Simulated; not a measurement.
## Geometry relaxation, with input and output: C$_{10}$H$_{23}$GeN (part 1 of 2)

System: C$_{10}$H$_{23}$GeN (GeEt3(pyrrolidide)).
Method: RKS PBE-D4/def2-SVP.

The geometry: GFN2-xTB start. Figures and captions count atoms from 1; the log counts them from 0 in places.

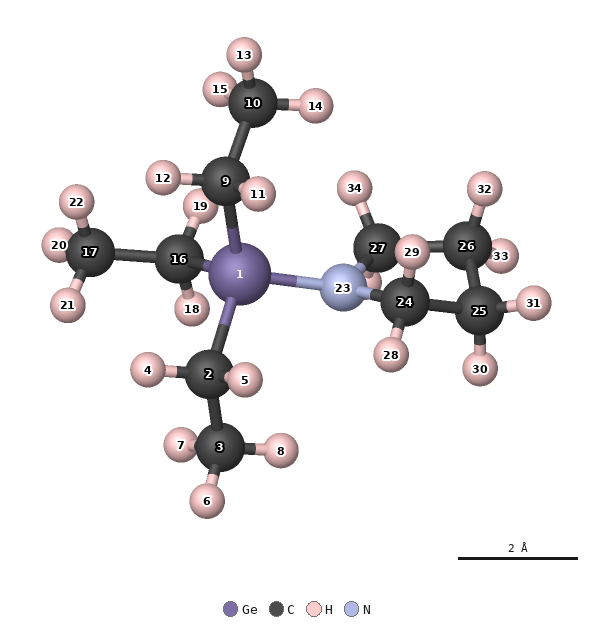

The input geometry (ball-and-stick view, seen on its broad side; atoms are numbered from 1 in the order of the input). Sticks mark near contacts. Bond lengths as drawn: C–C 1.52 to 1.53 Å, C–Ge 2.01 to 2.03 Å, C–H 1.09 to 1.10 Å, C–N 1.45 to 1.46 Å and Ge–N 1.84 Å.

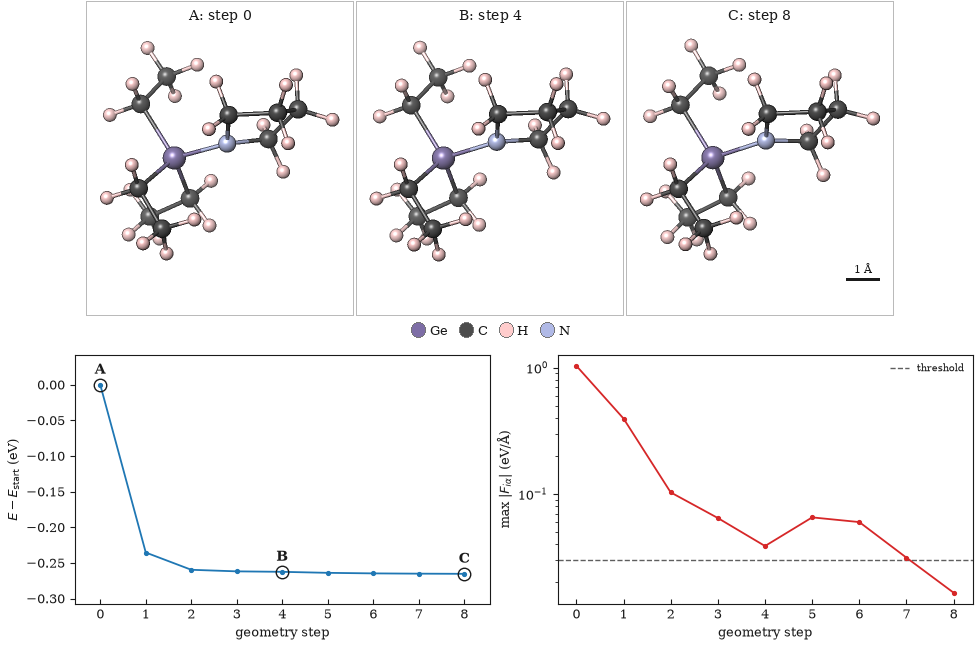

Frames of the relaxation (ball-and-stick view, seen at a tilt) above the curves, on which the letters mark them (the first geometry is step 0 here and step 1 in the log).

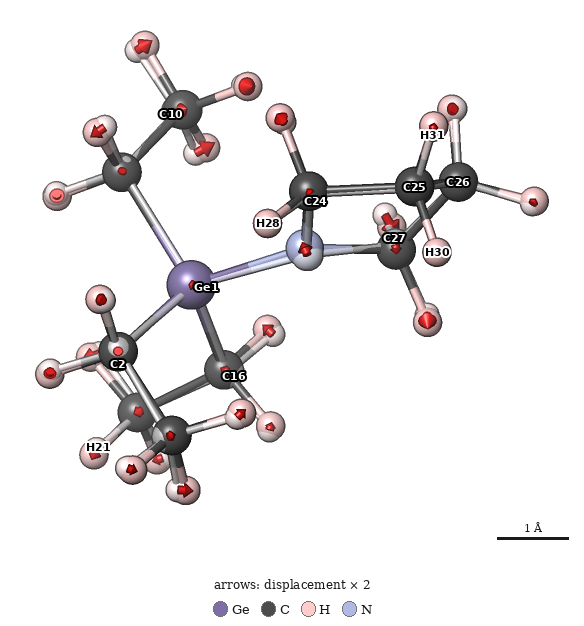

Start (faint) and end (solid) with the displacements as red arrows, magnified 2 times (ball-and-stick view, seen at a tilt). The two geometries are laid on each other by the best rigid fit. The largest move after the best rigid fit is that of H34, 0.21 Å. By element the largest moves are H 0.21 Å, N 0.11 Å, C 0.10 Å, Ge 0.05 Å. Distances before and after: Ge1–C9 2.029 → 1.986 Å, Ge1–C16 2.006 → 1.977 Å, C24–H29 1.102 → 1.123 Å, C10–H13 1.090 → 1.111 Å. Among the angles that change: N23–C27–H35 108.9° → 111.8°, C9–Ge1–N23 112.6° → 109.9°, C24–N23–C27 108.9° → 111.2°. After 8 geometry steps the energy has fallen by 0.265 eV. Largest force component: 1 eV/Å at the start, 0.017 eV/Å at the end. (Atoms are counted from 1 in the order of the input.)

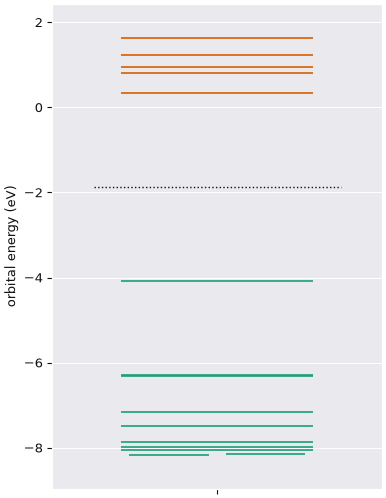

Orbital energies near the frontier; the dotted line parts filled from empty levels, and levels within 0.02 eV of each other stand side by side. Highest filled −4.09 eV, lowest empty 0.34 eV, 4.43 eV apart.

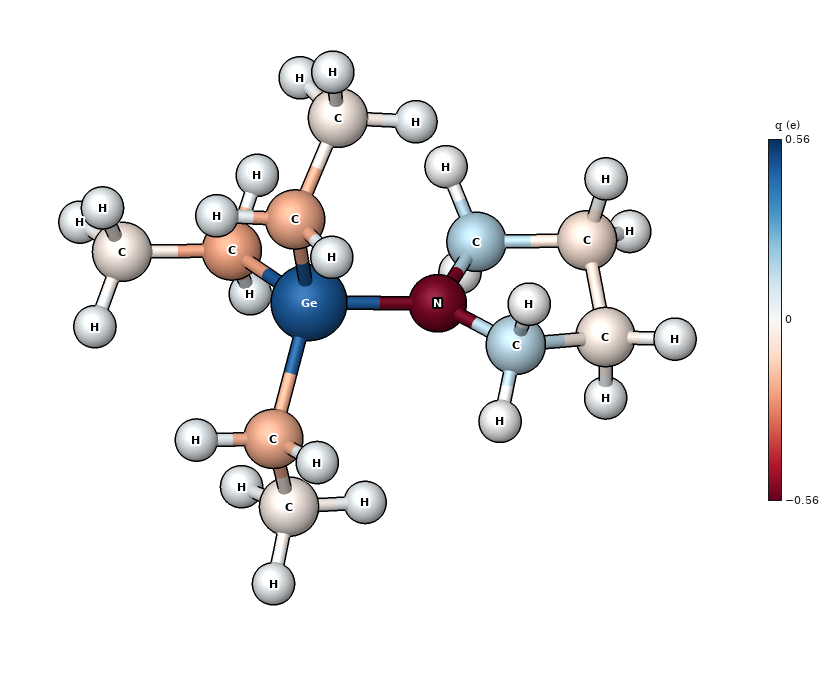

Mulliken charges, as the colour of each atom (ball-and-stick view, seen at a tilt; Mulliken charges depend strongly on the basis). By element: Ge +0.47, C −0.22 to +0.17, H 0.00 to +0.05 and N −0.53 e.

The input and output of the run follow.

Input file
```yaml
crystal:
  periodic: [false, false, false]
  atoms:
    - {symbol: Ge, position_ang: [0.428140, 0.537640, 0.368830]}
    - {symbol: C, position_ang: [0.502770, 0.449980, 2.374660]}
    - {symbol: C, position_ang: [-0.879490, 0.456640, 3.009150]}
    - {symbol: H, position_ang: [1.086430, 1.294810, 2.740970]}
    - {symbol: H, position_ang: [1.040480, -0.452100, 2.667220]}
    - {symbol: H, position_ang: [-0.814140, 0.342830, 4.090540]}
    - {symbol: H, position_ang: [-1.393550, 1.390800, 2.793670]}
    - {symbol: H, position_ang: [-1.478970, -0.357850, 2.609400]}
    - {symbol: C, position_ang: [2.317320, 0.477600, -0.368060]}
    - {symbol: C, position_ang: [2.365740, 0.430470, -1.887600]}
    - {symbol: H, position_ang: [2.816840, -0.399100, 0.046010]}
    - {symbol: H, position_ang: [2.856660, 1.351650, -0.004820]}
    - {symbol: H, position_ang: [3.394980, 0.402110, -2.244920]}
    - {symbol: H, position_ang: [1.852630, -0.455320, -2.257680]}
    - {symbol: H, position_ang: [1.880780, 1.306570, -2.314500]}
    - {symbol: C, position_ang: [-0.574420, 2.147560, -0.283830]}
    - {symbol: C, position_ang: [0.067710, 3.458190, 0.146090]}
    - {symbol: H, position_ang: [-1.593640, 2.090360, 0.097780]}
    - {symbol: H, position_ang: [-0.641940, 2.111250, -1.371180]}
    - {symbol: H, position_ang: [-0.508290, 4.309680, -0.213940]}
    - {symbol: H, position_ang: [0.124870, 3.518830, 1.230730]}
    - {symbol: H, position_ang: [1.077760, 3.538150, -0.250060]}
    - {symbol: N, position_ang: [-0.581680, -0.907700, -0.156560]}
    - {symbol: C, position_ang: [-0.174750, -2.262290, 0.169130]}
    - {symbol: C, position_ang: [-1.283950, -3.122170, -0.422390]}
    - {symbol: C, position_ang: [-1.544390, -2.410520, -1.746910]}
    - {symbol: C, position_ang: [-1.361140, -0.931080, -1.392350]}
    - {symbol: H, position_ang: [-0.077090, -2.371180, 1.251270]}
    - {symbol: H, position_ang: [0.788520, -2.535950, -0.291190]}
    - {symbol: H, position_ang: [-2.169390, -3.071230, 0.211390]}
    - {symbol: H, position_ang: [-0.992560, -4.163390, -0.548150]}
    - {symbol: H, position_ang: [-0.798070, -2.717370, -2.481450]}
    - {symbol: H, position_ang: [-2.533080, -2.617280, -2.152370]}
    - {symbol: H, position_ang: [-0.871750, -0.390330, -2.209220]}
    - {symbol: H, position_ang: [-2.329360, -0.450260, -1.209670]}
basis:
  gaussian: {orbitals: def2-SVP}
hamiltonian: {xc: pbe, dispersion: d4}
scf: {lower_state_search: "off"}
output: {orbitals: {seedname: orbitals}}
relax: {f_tol: 0.03, max_steps: 70}
```

Launched with:
```bash
dft run in.yaml --threads 4 --pin off --events-out ev --progress --plain --max-ram 6963MiB
```

What the program printed
```
Functional definition: PBE
  name "PBE"
  cite "Perdew, Burke & Ernzerhof, Phys. Rev. Lett. 77, 3865 (1996) doi:10.1103/PhysRevLett.77.3865"
  parent pbe
  parameter kappa = 0.804
  parameter beta = 0.06672455060314922
  exchange = pbe_x(kappa = kappa, mu = beta*pi^2/3)
  correlation = pbe_c(beta = beta)
these checks for a lower state are left out or cut short: stability, starts, cluster_reference, orbital_swaps, neighbouring_geometries, increment
3437 factors; their error is unknown
mean field evaluation 1: about -68674.9598 eV, gradient 1.2e2 eV
mean field evaluation 2: about -68612.5821 eV, gradient 2.0e2 eV
mean field evaluation 4: about -68712.0007 eV, gradient 1.8e1 eV
mean field evaluation 8: about -68712.7130 eV, gradient 2.8e-1 eV
mean field evaluation 16: about -68712.5405 eV, gradient 4.7e-4 eV
mean field -68712.54050458 eV, -2525.1392885104 hartree, gradient 8.8e-6 eV, S^2 0.000000; 0 other end points of the search recorded, 0 dependent functions left out
the calculation of the forces begins
reference -68712.54055594 eV, -2525.1392903981 hartree; 61, 61 occupied and 240, 240 virtual orbitals, 3437 factors
relax step   1: F+E_penalty+E_count = -68713.54853363 eV  Δ(F+E_penalty+E_count) = +0.000e0 eV  max|allowed force component| = 1.035e0 eV/Å  Δτ_max = 0.0000 Å  (21 SCF iters, accepted)
these checks for a lower state are left out or cut short: stability, starts, cluster_reference, orbital_swaps, neighbouring_geometries, increment
3437 factors; their error is unknown
mean field evaluation 32: about -68712.7755 eV, gradient 8.9e-7 eV
mean field -68712.77550337 eV, -2525.1479245566 hartree, gradient 8.9e-7 eV, S^2 0.000000; 0 other end points of the search recorded, 0 dependent functions left out
[... from here on the field's lines of each further geometry are left out, up to the last ...]
relax step   2: F+E_penalty+E_count = -68713.78393277 eV  Δ(F+E_penalty+E_count) = -2.354e-1 eV  max|allowed force component| = 3.957e-1 eV/Å  Δτ_max = 0.0730 Å  (21 SCF iters, accepted)
relax step   3: F+E_penalty+E_count = -68713.80814400 eV  Δ(F+E_penalty+E_count) = -2.421e-2 eV  max|allowed force component| = 1.030e-1 eV/Å  Δτ_max = 0.0407 Å  (21 SCF iters, accepted)
relax step   4: F+E_penalty+E_count = -68713.81035714 eV  Δ(F+E_penalty+E_count) = -2.213e-3 eV  max|allowed force component| = 6.452e-2 eV/Å  Δτ_max = 0.0160 Å  (21 SCF iters, accepted)
relax step   5: F+E_penalty+E_count = -68713.81101799 eV  Δ(F+E_penalty+E_count) = -6.609e-4 eV  max|allowed force component| = 3.872e-2 eV/Å  Δτ_max = 0.0107 Å  (22 SCF iters, accepted)
relax step   6: F+E_penalty+E_count = -68713.81243725 eV  Δ(F+E_penalty+E_count) = -1.419e-3 eV  max|allowed force component| = 6.529e-2 eV/Å  Δτ_max = 0.0476 Å  (20 SCF iters, accepted)
relax step   7: F+E_penalty+E_count = -68713.81320881 eV  Δ(F+E_penalty+E_count) = -7.716e-4 eV  max|allowed force component| = 5.993e-2 eV/Å  Δτ_max = 0.0548 Å  (20 SCF iters, accepted)
the calculation of the forces begins
reference -68712.80156087 eV, -2525.1488821523 hartree; 61, 61 occupied and 240, 240 virtual orbitals, 3437 factors
relax step   8: F+E_penalty+E_count = -68713.81359371 eV  Δ(F+E_penalty+E_count) = -3.849e-4 eV  max|allowed force component| = 3.130e-2 eV/Å  Δτ_max = 0.0405 Å  (20 SCF iters, accepted)
these checks for a lower state are left out or cut short: stability, starts, cluster_reference, orbital_swaps, neighbouring_geometries, increment
3437 factors; their error is unknown
mean field -68712.80216953 eV, -2525.1489045200 hartree, gradient 9.9e-7 eV, S^2 0.000000; 0 other end points of the search recorded, 0 dependent functions left out
the calculation of the forces begins
reference -68712.80222103 eV, -2525.1489064127 hartree; 61, 61 occupied and 240, 240 virtual orbitals, 3437 factors
relax step   9: F+E_penalty+E_count = -68713.81382665 eV  Δ(F+E_penalty+E_count) = -2.329e-4 eV  max|allowed force component| = 1.652e-2 eV/Å  Δτ_max = 0.0273 Å  (21 SCF iters, accepted)
Total energy: -68713.81387816 eV, -2525.1860841264 hartree
Atom 0 at     0.467223     0.568030     0.371572 Å, force     0.007050     0.006167     0.004892 eV/Å
Atom 1 at     0.499064     0.493937     2.349024 Å, force    -0.003990     0.001342    -0.002302 eV/Å
Atom 2 at    -0.906372     0.441500     2.954937 Å, force     0.001517     0.000233     0.003851 eV/Å
Atom 3 at     1.068482     1.372918     2.720601 Å, force     0.000196    -0.001789    -0.002381 eV/Å
Atom 4 at     1.092807    -0.398427     2.642455 Å, force    -0.000464     0.001579    -0.000487 eV/Å
Atom 5 at    -0.885786     0.333965     4.060084 Å, force    -0.001236     0.000497    -0.001954 eV/Å
Atom 6 at    -1.483727     1.362083     2.726711 Å, force     0.000979    -0.001535     0.000736 eV/Å
Atom 7 at    -1.487327    -0.409615     2.542635 Å, force     0.000729     0.002153     0.001462 eV/Å
Atom 8 at     2.309697     0.519850    -0.367815 Å, force     0.001065    -0.003585    -0.003798 eV/Å
Atom 9 at     2.322801     0.340150    -1.889142 Å, force     0.001769    -0.000242     0.001433 eV/Å
Atom 10 at     2.849689    -0.312846     0.132507 Å, force    -0.002240     0.005242    -0.002865 eV/Å
Atom 11 at     2.836169     1.451501    -0.066260 Å, force    -0.004741    -0.007002    -0.000685 eV/Å
Atom 12 at     3.353125     0.273701    -2.298682 Å, force    -0.003082    -0.000264     0.000090 eV/Å
Atom 13 at     1.787023    -0.585387    -2.187919 Å, force     0.002735     0.005589     0.000712 eV/Å
Atom 14 at     1.821147     1.184731    -2.407383 Å, force     0.002100    -0.005355     0.002349 eV/Å
Atom 15 at    -0.511757     2.158577    -0.276548 Å, force    -0.001323     0.002454    -0.000889 eV/Å
Atom 16 at     0.094745     3.479095     0.209971 Å, force     0.000352    -0.005235     0.000448 eV/Å
Atom 17 at    -1.567170     2.058317     0.054824 Å, force     0.002994     0.001487    -0.002271 eV/Å
Atom 18 at    -0.534070     2.120077    -1.386495 Å, force    -0.000456     0.000672     0.003721 eV/Å
Atom 19 at    -0.466714     4.360423    -0.165774 Å, force     0.001098    -0.002625     0.000722 eV/Å
Atom 20 at     0.100143     3.546356     1.318350 Å, force    -0.000229    -0.000335    -0.004043 eV/Å
Atom 21 at     1.146634     3.598046    -0.125545 Å, force    -0.004121    -0.000044     0.002270 eV/Å
Atom 22 at    -0.489363    -0.912874    -0.215316 Å, force    -0.008784    -0.014248    -0.002983 eV/Å
Atom 23 at    -0.131259    -2.275983     0.166592 Å, force     0.002472     0.010912    -0.001476 eV/Å
Atom 24 at    -1.253797    -3.129013    -0.440430 Å, force    -0.001601     0.004191    -0.001709 eV/Å
Atom 25 at    -1.540346    -2.388046    -1.753517 Å, force     0.001786    -0.001062    -0.004234 eV/Å
Atom 26 at    -1.414387    -0.905579    -1.352558 Å, force    -0.003598     0.012835    -0.001744 eV/Å
Atom 27 at    -0.068454    -2.391675     1.272684 Å, force    -0.000166     0.000779    -0.001689 eV/Å
Atom 28 at     0.860794    -2.607542    -0.242631 Å, force    -0.002440     0.001452     0.001019 eV/Å
Atom 29 at    -2.147203    -3.099953     0.219433 Å, force     0.002320    -0.001704    -0.001909 eV/Å
Atom 30 at    -0.967983    -4.190582    -0.582148 Å, force    -0.000175     0.003186    -0.000224 eV/Å
Atom 31 at    -0.762137    -2.645234    -2.503989 Å, force    -0.003981     0.001488     0.002527 eV/Å
Atom 32 at    -2.525881    -2.631877    -2.198134 Å, force     0.002320     0.000745     0.000357 eV/Å
Atom 33 at    -1.051686    -0.290959    -2.210120 Å, force    -0.005377    -0.010171     0.013995 eV/Å
Atom 34 at    -2.414145    -0.487664    -1.071980 Å, force     0.016523    -0.007806    -0.002941 eV/Å
Dipole moment:     0.027060     0.022449    -0.021976 e Å
Checks for a lower state left out: stability, starts, cluster_reference, orbital_swaps, neighbouring_geometries, increment
```

Trajectory as extended XYZ (Å, eV, eV/Å), 9 frames, from step=1 to step=9
```
35
Properties=species:S:1:pos:R:3:forces:R:3 step=1 energy=-68713.54853
Ge    0.4281    0.5376    0.3688    0.4585   0.5169   0.3265
C     0.5028    0.4500    2.3747   -0.4948   0.1581  -0.7541
C    -0.8795    0.4566    3.0091    0.5458  -0.0300  -0.2818
H     1.0864    1.2948    2.7410    0.4728   0.5078   0.1479
H     1.0405   -0.4521    2.6672    0.4431  -0.5518   0.0518
H    -0.8141    0.3428    4.0905   -0.0671  -0.0524   0.7038
H    -1.3936    1.3908    2.7937   -0.4635   0.5856  -0.0811
H    -1.4790   -0.3579    2.6094   -0.5170  -0.5075  -0.2169
C     2.3173    0.4776   -0.3681   -1.0346   0.0063  -0.1525
C     2.3657    0.4305   -1.8876   -0.0724   0.0092   0.6095
H     2.8168   -0.3991    0.0460    0.2442  -0.5094   0.3893
H     2.8567    1.3517   -0.0048    0.3109   0.5642   0.3731
H     3.3950    0.4021   -2.2449    0.6092  -0.0172  -0.3447
H     1.8526   -0.4553   -2.2577   -0.3168  -0.5413  -0.3690
H     1.8808    1.3066   -2.3145   -0.2903   0.5293  -0.4160
C    -0.5744    2.1476   -0.2838    0.7517  -0.3126   0.4632
C     0.0677    3.4582    0.1461   -0.2319  -0.5626  -0.1594
H    -1.5936    2.0904    0.0978   -0.6427  -0.1927   0.2184
H    -0.6419    2.1113   -1.3712   -0.0608  -0.1730  -0.6748
H    -0.5083    4.3097   -0.2139   -0.2861   0.6196  -0.1762
H     0.1249    3.5188    1.2307    0.0962   0.1760   0.7297
H     1.0778    3.5381   -0.2501    0.7012   0.1842  -0.2080
N    -0.5817   -0.9077   -0.1566   -0.0358  -0.2787  -0.0630
C    -0.1747   -2.2623    0.1691   -0.2583   0.1965  -0.0322
C    -1.2839   -3.1222   -0.4224    0.3022   0.3189  -0.2027
C    -1.5444   -2.4105   -1.7469    0.0908   0.1774   0.4579
C    -1.3611   -0.9311   -1.3923   -0.0205   0.0615   0.2378
H    -0.0771   -2.3712    1.2513    0.1376  -0.2120   0.6403
H     0.7885   -2.5360   -0.2912    0.5921  -0.2854  -0.1666
H    -2.1694   -3.0712    0.2114   -0.5211  -0.0225   0.4244
H    -0.9926   -4.1634   -0.5482    0.1216  -0.6635  -0.0258
H    -0.7981   -2.7174   -2.4815    0.3876  -0.1928  -0.4532
H    -2.5331   -2.6173   -2.1524   -0.5529  -0.1445  -0.3306
H    -0.8718   -0.3903   -2.2092    0.1709   0.3247  -0.5634
H    -2.3294   -0.4503   -1.2097   -0.5697   0.3136  -0.1018
```

Run time: the PBE-D4/def2-SVP relaxation behind this (35 atoms in its input) took 54 s of wall time on 4 threads of Intel Xeon Platinum 8375C. The host was shared, and the program was a development build.
